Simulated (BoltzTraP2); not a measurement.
# Cs₂Se: Seebeck coefficient across the gap

Cs₂Se in the trigonal space group P3̄m1, a = 5.347 Å and c = 5.231 Å. Bands from the unnamed code with LDA, interpolated and summed by BoltzTraP2 with a constant relaxation time.

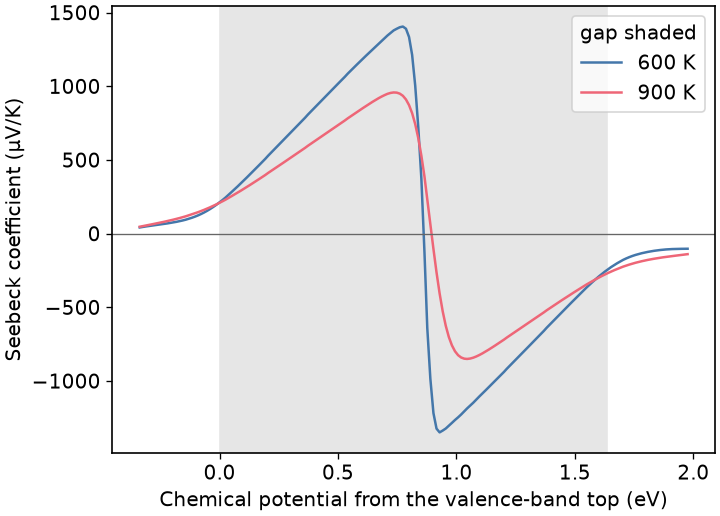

At 600 K S reaches 1405 µV/K on the hole side of the gap and −1349 µV/K on the electron side. It passes through zero at 0.86 eV, where the parts of holes and electrons cancel, close to the middle of the gap. The rule of Goldsmid and Sharp, E_g ≈ 2e|S|T at the largest |S|, gives 1.69 eV; the gap of these bands is 1.63 eV. LDA tends to make gaps too small, and the peaks with them. The bands have no spin–orbit coupling, which in a crystal with Se shifts and splits the band edges somewhat. The run says nothing on whether this crystal structure is the stable one.

Unless a measurement is named, the values are calculated.

Wall times in the study that this comes from, which may hold more runs than are used here (LDA, Cs2Se, 3 atoms), all on 2 threads of Arm Neoverse V1, shared host:

| program | run | k-mesh | cutoff | dense mesh | wall time |
| --- | --- | --- | --- | --- | --- |
| unnamed code | cell relaxation | 6×6×6 | 420 eV | – | 6.6 s |
| unnamed code | SCF, dense-mesh levels and bands, from a saved state | 6×6×6 | 420 eV | 12×12×12 | 15 s |
| BoltzTraP2 | BoltzTraP2 interpolation and integration | – | – | 12×12×12 | 4.3 s |
